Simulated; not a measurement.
# Charge states of Cu_Zr in ZrO₂

Cu on a Zr site (Cu_Zr) in ZrO₂ (P2₁/c), in a supercell of 96 atoms. The energies are r²SCAN results of an electronic-structure code. Formation energies are given with chemical potentials of the pure elements. For Zr that is the Zr-rich limit. Other conditions shift all charge states alike, by an amount that depends on the compounds of Cu too. The solid line is the lowest formation energy, dotted lines continue each charge state, and the slope is the charge.

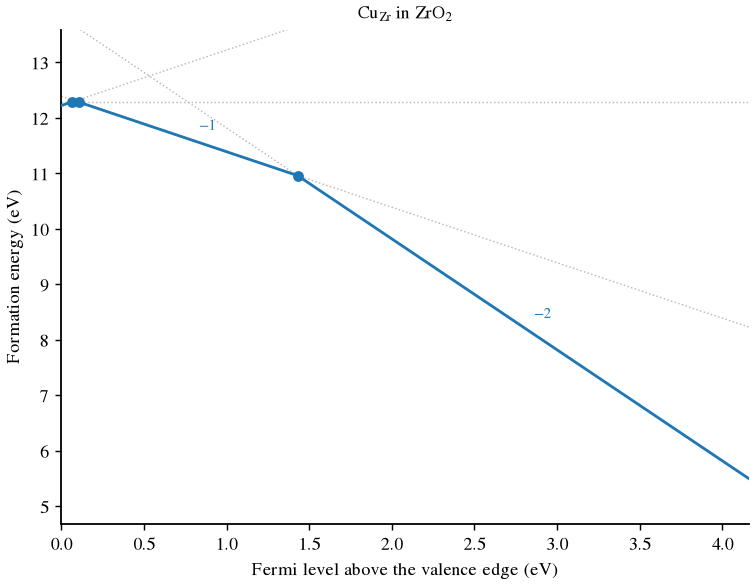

From the valence edge to the conduction edge the lowest charge state goes +1 → 0 → −1 → −2. The transition levels are ε(+1/0) = 0.06 eV, ε(0/−1) = 0.10 eV and ε(−1/−2) = 1.43 eV above the valence edge. ε(+1/0) and ε(0/−1) lie so close to a band edge that a cell of 96 atoms can't tell them from shallow levels. The range of 0 is narrower than the shift that the finite-size corrections give these levels, so it is uncertain.

```
charge state  formation energy at the valence edge (eV)  at the conduction edge (eV)
          +1                                      12.22                        16.38
           0                                      12.29                        12.29
          −1                                      12.39                         8.23
          −2                                      13.82                         5.50
```

Charge states from +1 to −2 were run. Charged states carry corrections for the periodic images and the potential's zero, of up to 0.57 eV. The gap is 4.16 eV in r²SCAN, as a rule still less than the measured one. The chemical potential of Cu is that of the pure element; where a compound with the host's elements holds it more firmly, the true limit is lower, which raises all these energies alike and leaves the levels alone.

Unless a measurement is named, the values are calculated.

Wall times in the study that this comes from, which may hold more runs than are used here, on shared hosts:

| run | level | formula | atoms | charge | k-mesh | cutoff | hardware | runs | wall time |
| --- | --- | --- | --- | --- | --- | --- | --- | --- | --- |
| cell relaxation | r2SCAN | ZrO2 | 12 | 0 | 6×6×5 | 500 eV | 1 × NVIDIA GB200 with 32 threads of Arm Neoverse V2 | 1 | 4.2 s |
| relaxation of atoms | r2SCAN | ZrO2 | 96 | 0 | 1×1×1 | 500 eV | 1 × NVIDIA GB200 with 32 threads of Arm Neoverse V2 | 2 | 2.9 to 3.8 s each |
| SCF | r2SCAN | ZrO2 | 12 | 0 | 6×6×5 | 500 eV | 1 × NVIDIA GB200 with 32 threads of Arm Neoverse V2 | 1 | 1.7 s |
| SCF | r2SCAN | ZrO2 | 96 | 0 | 1×1×1 | 500 eV | 1 × NVIDIA GB200 with 32 threads of Arm Neoverse V2 | 1 | 1.7 s |
| relaxation of atoms | r2SCAN, spin-polarised | Zr31CuO64 | 96 | -2 to +1 | 1×1×1 | 500 eV | 1 × NVIDIA GB200 with 32 threads of Arm Neoverse V2 | 6 | 9.4 to 22 s each |
| relaxation of atoms | r2SCAN | Zr31CuO64 | 96 | -1 to +1 | 1×1×1 | 500 eV | 1 × NVIDIA GB200 with 32 threads of Arm Neoverse V2 | 2 | 9.5 to 15 s each |
| relaxation of atoms | r2SCAN | ZrO2 | 12 | 0 | 2×2×2 | 500 eV | 1 × NVIDIA GB200 with 32 threads of Arm Neoverse V2 | 1 | 2.3 s |
| SCF and fields at the nuclei, from a saved state | r2SCAN, spin-polarised | Zr31CuO64 | 96 | -2 to +1 | 2×2×2 | 500 eV | 1 × NVIDIA GB200 with 32 threads of Arm Neoverse V2 | 6 | 11 to 12 s each |
| SCF, from a saved state | r2SCAN | Zr31CuO64 | 96 | -1 to +1 | 2×2×2 | 500 eV | 1 × NVIDIA GB200 with 32 threads of Arm Neoverse V2 | 2 | 4.4 to 4.8 s each |
| SCF and bands | r2SCAN | ZrO2 | 12 | 0 | 4×4×4 | 500 eV | 1 × NVIDIA GB200 with 32 threads of Arm Neoverse V2 | 1 | 3 s |
| place-levels (post-processing) | r2SCAN | Zr31CuO64 | 96 | 0 | – | – | 32 threads of Arm Neoverse V2 | 1 | 0.5 s |

Each time is that of one step. Some steps read the files of earlier runs, which need not all be listed here.
